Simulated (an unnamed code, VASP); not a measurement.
## Cross-check of Bi2TeSe2 between VASP and the unnamed code

Aim: how closely do two programs agree when they are given the same cell, functional and k mesh?

Program: the unnamed code. Level of theory: plane waves, with VASP 6.6.1 beside it; single point at PBEsol, single point at LDA and single point at r2SCAN. Results are calculated unless marked as measured.

**1. Set-up**

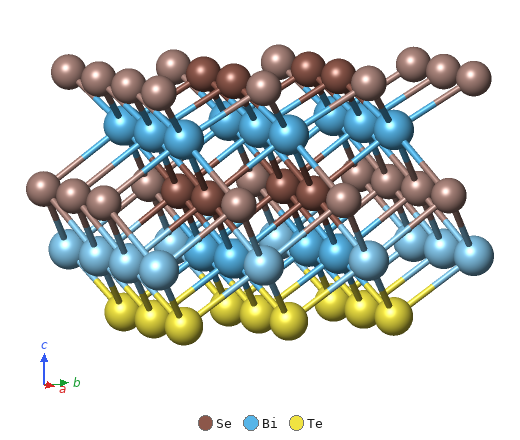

The cell as given, from the side, with the c axis up (selenium brown, bismuth blue, tellurium yellow). 2×2×1 cells are drawn. Some periodic images of atoms are drawn too.

The cell holds 5 atoms: 2 Se, 2 Bi and 1 Te. Its edges and angles: a = 4.244 Å, b = 4.244 Å, c = 15.101 Å, α = 90.0°, β = 90.0°, γ = 120.0°. It derives from Bi2TeSe2. As first built, before any earlier steps moved the atoms: kind sheets cut from a layered crystal; sheets 1. Vacuum lies along c.

As a file:

```cif
data_structure
_symmetry_space_group_name_H-M 'P 1'
_symmetry_Int_Tables_number 1
_cell_length_a 4.2436
_cell_length_b 4.2436
_cell_length_c 15.1014
_cell_angle_alpha 90.000
_cell_angle_beta 90.000
_cell_angle_gamma 120.000
_cell_volume 235.52
loop_
_atom_site_label
_atom_site_type_symbol
_atom_site_fract_x
_atom_site_fract_y
_atom_site_fract_z
_atom_site_occupancy
Se1 Se 0.33333 0.66667 0.73512 1
Se2 Se 0.66667 0.33333 0.51077 1
Bi3 Bi 0.00000 0.00000 0.63500 1
Bi4 Bi 0.33333 0.66667 0.38338 1
Te5 Te 0.00000 0.00000 0.26488 1
```

**2. The unnamed code: single point, PBEsol**

The unnamed code runs on its default PAW (the set named soft_2) files.

A single point gives forces, pressure and levels at one fixed geometry, so differences don't come from the geometry; what else differs is listed under the comparison.

The input, input.yaml:

```yaml
crystal:
  lattice:
    - [4.243621122, 0.0, 0.0]
    - [-2.121810561, 3.675083696, 0.0]
    - [0.0, 0.0, 15.1014083931]
  atoms:
    - { symbol: Se, position: [0.333333333, 0.666666667, 0.735124043] }
    - { symbol: Se, position: [0.666666667, 0.333333333, 0.5107680986] }
    - { symbol: Bi, position: [0.0, 0.0, 0.6350009939] }
    - { symbol: Bi, position: [0.333333333, 0.666666667, 0.3833846399] }
    - { symbol: Te, position: [0.0, 0.0, 0.264875957] }
hamiltonian:
  xc: pbesol
  pseudopotentials: { kind: paw }
kpoints:
  mp_grid: { grid: [9, 9, 1] }
scf:
  occupations: { method: gaussian, width: 0.05 }
  n_extra_bands: 5
efield:
  axis: 3
  dipole_correction: true
  ramp_width: 0.04
output:
  forces: true
  eigenvalues: true
  write_density: true
  write_potential: true
  elf: true
  volumetric_format: npy
```

Run with:

```
$ dft run input.yaml --threads 2 --pin off --max-ram 4608MiB --backend cpu --events-out ev --progress --plain --runs-dir out
```

Numbers of over 12 decimals in the logs are rounded to 6 here.

Output:

```text
scf.n_extra_bands = 5 over 39 filled bands (N_el = 78.0): the run solves 44 bands
Engine: dft, aarch64-unknown-linux-gnu
Pseudopotentials: kind: paw
Pseudopotential: Se, paw, valence charge 16, recommended cutoff 420 eV (normal), Se.paw
Pseudopotential: Bi, paw, valence charge 15, recommended cutoff 420 eV (normal), Bi.paw
Pseudopotential: Te, paw, valence charge 16, recommended cutoff 420 eV (normal), Te.paw
Functional definition: PBEsol
  exchange = pbesol_x
  correlation = pbesol_c
Crystal: 5 atoms, lattice volume = 235.516 Å³
Basis set: ecut = 420 eV, 4557 PW (Γ), exchange–correlation on 60×60×216 points (8 copies of the dense FFT grid, shifted against one another)
Bands: 44, of which v1, the nominal top of the filled ones, is band 39 counted from 1 (38 counted from 0)
Symmetry: 6 space group operations
Space group: P3m1 (ITA 156), of the structure as read, at distance tolerance 6.2e-5 Å
k-points: 12 of 81 (time reversal used)
Non-local potential: Se, projectors of the file, l = 0: 2, l = 1: 2, l = 2: 3, l = 3: 1
Non-local potential: Bi, projectors of the file, l = 0: 2, l = 1: 2, l = 2: 2, l = 3: 2
Non-local potential: Te, projectors of the file, l = 0: 2, l = 1: 2, l = 2: 2, l = 3: 2
PAW form: soft (Blöchl's): semilocal exchange-correlation on the pseudo side does not see the compensation charge
PAW frozen core: Se, regenerated for the run's functional, and the local potential with it (the file was generated under x = pbe(κ = 0.804, μ = 0.219515), c = pbe(β = 0.066725))
PAW frozen core: Bi, regenerated for the run's functional, and the local potential with it (the file was generated under x = pbe(κ = 0.804, μ = 0.219515), c = pbe(β = 0.066725))
PAW frozen core: Te, regenerated for the run's functional, and the local potential with it (the file was generated under x = pbe(κ = 0.804, μ = 0.219515), c = pbe(β = 0.066725))
PAW one-centre angular grid: Se, 590 points (default); XC on 64 Gauss nodes
PAW one-centre angular grid: Bi, 590 points (default); XC on 64 Gauss nodes
PAW one-centre angular grid: Te, 590 points (default); XC on 64 Gauss nodes
Initial density: superposition of atomic densities (neutral atoms: chi_scale 0, normalization atom), corrected by the library's trained network
Initial wavefunctions: pseudopotential atomic-orbital guess
Functional: x = pbesol(κ = 0.804, μ = 0.123457), c = pbesol(β = 0.046)
SCF iter   1: F=—  HF=-42235.443741 eV  |F-HF|=—  |Δ(HF+E_count)|=         —  Δρ=2.26e-3  dr2=2.69e-2  ethr=1.77e-3  p=-0.059 e·Å  D=-4.50e-2 V/Å  ΔV_dip=0.68 eV  dr2_dipole=3.75e-3  V_vac-E_F(+/−)=5.69/5.01 eV  ⟨swp⟩=8.3  Hψ=2153  notcnv=0
efield: sawtooth ramp at fractional position 0.9800 (placed from the atoms, in the widest stretch of the axis that holds none; the zero of the levels goes with the place), width 0.0400; the density the first Hamiltonian is built on has a dipole p = -0.059 e·Å; the dipole correction subtracts the counter field D = -4.50e-2 V/Å, which shifts the + side's vacuum level by +0.68 eV against the − side's; the planar-averaged density in the ramp window peaks in size at 9.8e-4 e/Å³
preconditioner: auto → Resta (q_TF=auto, 2.269 Å⁻¹)  ε∞=3.6  [insulator: Δε(μ)=0.803 eV  Ē_g=7.936 eV  σ=0.050 eV  W_gap=1.00  n_scr=52 (ndim 8)  ℏωp=12.8 eV  f_vac=0.349  D(μ)=0.00/eV (n_scr^D=0)  ε∞_Penn≈3.6  vacuum switching on, ρ_ref=4.6e-3 e/Å³]
SCF iter   2: F=—  HF=-42235.438069 eV  |F-HF|=—  |Δ(HF+E_count)|=   5.67e-3  Δρ=1.12e-3  dr2=1.57e-2  ethr=3.45e-5  p=-0.043 e·Å  D=-3.33e-2 V/Å  ΔV_dip=0.50 eV  dr2_dipole=1.47e-2  V_vac-E_F(+/−)=5.62/5.12 eV  ⟨swp⟩=2.5  Hψ=972  notcnv=0  defer=12
SCF iter   3: F=—  HF=-42235.438092 eV  |F-HF|=—  |Δ(HF+E_count)|=   2.32e-5  Δρ=8.72e-4  dr2=1.51e-2  ethr=2.01e-5  p=-0.063 e·Å  D=-4.84e-2 V/Å  ΔV_dip=0.73 eV  dr2_dipole=1.65e-2  V_vac-E_F(+/−)=5.72/4.98 eV  ⟨swp⟩=2.0  Hψ=655  notcnv=0  defer=12
SCF iter   4: F=—  HF=-42235.436554 eV  |F-HF|=—  |Δ(HF+E_count)|=   1.54e-3  Δρ=3.64e-4  dr2=2.88e-4  ethr=1.94e-5  p=-0.052 e·Å  D=-4.01e-2 V/Å  ΔV_dip=0.61 eV  dr2_dipole=1.85e-5  V_vac-E_F(+/−)=5.66/5.05 eV  ⟨swp⟩=1.4  Hψ=529  notcnv=0  defer=12
SCF iter   5: F=—  HF=-42235.436671 eV  |F-HF|=—  |Δ(HF+E_count)|=   1.17e-4  Δρ=1.57e-4  dr2=1.23e-4  ethr=3.70e-7  p=-0.052 e·Å  D=-4.03e-2 V/Å  ΔV_dip=0.61 eV  dr2_dipole=1.72e-6  V_vac-E_F(+/−)=5.66/5.05 eV  ⟨swp⟩=2.8  Hψ=984  notcnv=0  defer=12
SCF iter   6: F=—  HF=-42235.436680 eV  |F-HF|=—  |Δ(HF+E_count)|=   9.02e-6  Δρ=6.26e-5  dr2=1.92e-5  ethr=1.58e-7  p=-0.053 e·Å  D=-4.04e-2 V/Å  ΔV_dip=0.61 eV  dr2_dipole=1.30e-6  V_vac-E_F(+/−)=5.66/5.05 eV  ⟨swp⟩=2.0  Hψ=580  notcnv=0  defer=12
SCF iter   7: F=—  HF=-42235.436564 eV  |F-HF|=—  |Δ(HF+E_count)|=   1.16e-4  Δρ=2.04e-5  dr2=2.26e-6  ethr=2.46e-8  p=-0.053 e·Å  D=-4.06e-2 V/Å  ΔV_dip=0.61 eV  dr2_dipole=6.73e-7  V_vac-E_F(+/−)=5.66/5.05 eV  ⟨swp⟩=2.0  Hψ=629  notcnv=0  defer=11
SCF iter   8: F=—  HF=-42235.436565 eV  |F-HF|=—  |Δ(HF+E_count)|=   8.09e-7  Δρ=9.96e-6  dr2=3.14e-7  ethr=2.90e-9  p=-0.053 e·Å  D=-4.06e-2 V/Å  ΔV_dip=0.61 eV  dr2_dipole=2.47e-9  V_vac-E_F(+/−)=5.66/5.04 eV  ⟨swp⟩=2.0  Hψ=758  notcnv=0  defer=11
SCF iter   9: F=-42235.436566 eV  HF=-42235.436566 eV  |F-HF|=5.65e-9  |Δ(HF+E_count)|=   3.82e-7  Δρ=2.33e-6  dr2=3.15e-8  ethr=1.28e-10  p=-0.053 e·Å  D=-4.06e-2 V/Å  ΔV_dip=0.61 eV  dr2_dipole=9.29e-9  V_vac-E_F(+/−)=5.66/5.04 eV  ⟨swp⟩=16.2  Hψ=4766  notcnv=0
WARN: efield: at this solve's end the planar-averaged density reaches 8.79e-4 e/Å³ inside the ramp window [0.9138, 0.0862] (bound 1e-5 e/Å³); the window's nearer edge stands 2.70 Å from this solve's nearest atom along the axis. Its work functions, free energy, forces, stress, dipole, levels and responses can be off, and this figure does not tell by how much. The cell may have no vacuum along `efield.axis`. A short vacuum, a low `basis.ecutwfc` or `basis.ecutrho_ratio` and negative occupations (`scf.occupations.method`) can put density there. See the manual's quickstart, § The vacuum guard
SCF 1 converged in 9 iterations: F = -42235.436566 eV  dr2 = 3.15e-8
  greatest PAW one-centre occupation: 1.000 electrons in one spin orbital (limit 2), on the Se atom at site 0 (counted from 0), in its partial waves of l = 2
WARN: The output density's exchange-correlation potential varies sharply where the density is thin. Do not read a vacuum level from v_tot or v_xc, or from such a field of the output density. On a cell that repeats whose density bears no net charge and no dipole along the vacuum's axis use v_es (v_loc + v_h of the components); under efield.dipole_correction with no amplitude use v_es + v_field, which holds any externa [...]
SCF converged after 9 iterations
Free energy (F): -42235.436566 eV
Harris-Foulkes:  -42235.436566 eV  (|F-HF|=5.65e-9)
Internal energy: -42235.436566 eV  (E = F + TS)
E sigma→0 (E₀):  -42235.436566 eV
Fermi energy:    3.710461 eV
Dipole field:    D = -0.040747 V/Å  (p = -0.053034 e·Å, saw-weighted, corrected)
Work function:   Φ+ = 5.6583 eV (in doubt: plateau slope 7.0e-2 eV/Å)   Φ− = 5.0422 eV (in doubt: plateau slope 8.5e-2 eV/Å)
Levels:          The Fermi level and band energies are counted from a zero that moves with the ramp; work functions are not
Vacuum region:   at the solve's end the planar-averaged density reaches 8.79e-4 e/Å³ inside the ramp window [0.9138, 0.0862] (bound 1e-5 e/Å³)
--- Per-component energies (eV) ---
  E_band       = -1625.008917
  E_kinetic    = 1018.549298
  E_local      = -23643.310443  (includes V_loc(G=0)·N_el)
  E_nonlocal   = -365.830915
  E_hartree    = 11236.060615
  E_xc         = -630.300895
  E_vxc        = -587.802095  (∫ρ·V_xc dr)
  E_paw        = -29338.657453  (= ΣΔE_a)
  E_vpaw       = -518.993772  (= ΣTr[D̂ρ^β])
  E_aug_tail   = -0.002293  (compensation charges beyond the density's cutoff)
  E_efield     = 0.001080  (sawtooth field / dipole correction)
  E_vefield    = 0.277878  (∫n·V_field dr)
  E_ewald      = -514.516780
  E_core_change = 2.571221  (= ΣΔE_core)
  E_smearing   = -0.000000  (= −TS)
  E_closure    = -0.000000  (closes the sum)
  Σ components = -42235.436566   (vs F -42235.436566, Δ=0.00e0)
--- Forces (eV/Å), atoms counted from 1 ---
  atom   1  Se     0.00000000    -0.00000000    -0.16248639
  atom   2  Se     0.00000000    -0.00000000    -0.19420132
  atom   3  Bi     0.00000000     0.00000000     0.07851977
  atom   4  Bi    -0.00000000     0.00000000     0.15958365
  atom   5  Te     0.00000000     0.00000000     0.11900843
  max |Σ_I F_I| component: 4.24e-4 eV/Å
--- Band table (eV; the first three rows and the last of 12) ---
  k-point 0: bands = [... 35 lower, 2.5943, 2.8758, 2.9658, 2.9658, 4.1250, 5.2534, 5.2534, 5.8154, ... 1 higher]
  k-point 1: bands = [... 35 lower, 2.2810, 2.9269, 3.0069, 3.2514, 4.6103, 5.3471, 5.4509, 5.8969, ... 1 higher]
  k-point 2: bands = [... 35 lower, 2.1763, 2.5410, 2.8382, 3.2906, 4.8539, 5.7890, 5.8284, 6.4697, ... 1 higher]
  k-point 11: bands = [... 35 lower, 1.1707, 2.0985, 2.8853, 3.0237, 5.4194, 6.3052, 6.3478, 7.5055, ... 1 higher]
```

Elapsed: 12 s, on 2 threads of Arm Neoverse V1, shared host; peak memory 0.56 GiB; 17 s of CPU time.

Reading the cycles: dr2 is the Hartree energy of the density residual (eV), the measure of convergence; HF is the Harris–Foulkes estimate of the energy, which meets the free energy F at convergence.

(Part 1 of 3 ends here.)

[Lines on the potential files, build, host, timing and source positions are cut from VASP's logs without a mark.]

[Logs are printed without paths, hosts, clocks, repeated set-up lines and the standing remarks that a program may print on its own settings, such as how far it seeks lower states.]

[Hosts, paths, dates, database ids (printed as entryN), source tags and the programs' standing remarks are cut or masked in the printed files.]
